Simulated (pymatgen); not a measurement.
# X-ray and neutron powder patterns of AgIO₄

AgIO₄ in the tetragonal space group I4₁/a, a = 5.379 Å and c = 12.037 Å. The two patterns below are simulations from the same structure, for X-rays of 0.4592 Å and neutrons of 2.52 Å (without magnetic scattering). The axis Q = 4π sin θ/λ doesn’t depend on the wavelength, so lines of the same planes stand at the same place.

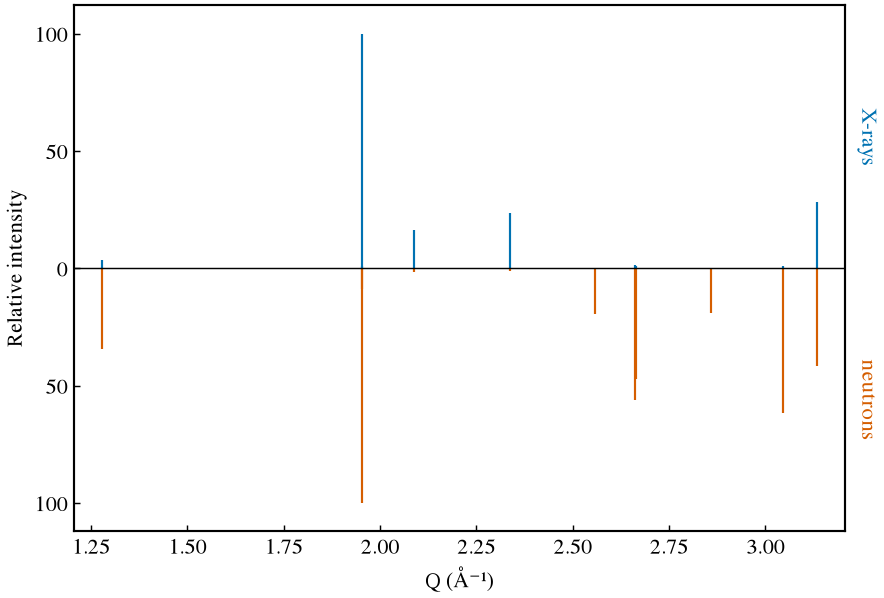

(112), at d = 3.215 Å, is the strongest line with both in the range shown. (123) goes from 1 % with X-rays to 62 % with neutrons. X-rays scatter from electrons, so I with 53 of them outweighs O with 8, and the atoms' scattering falls off towards high Q. Neutrons scatter from nuclei, without such a fall-off, and with scattering lengths that have nothing to do with the number of electrons: 5.3 fm for I, 5.9 fm for Ag and 5.8 fm for O. The X-ray pattern was computed with the atoms at rest, the neutron pattern with B factors of 0.5 to 1.0 Å². Both patterns are scaled to their strongest line in the range shown; lines under about 0.5 % are missing.

What the underlying runs cost (pymatgen, AgIO4), all on 1 thread of Arm Neoverse N1, shared host:

| run | wall time |
| --- | --- |
| X-ray powder pattern | 1.9 s |
| neutron powder pattern | 1.9 s |
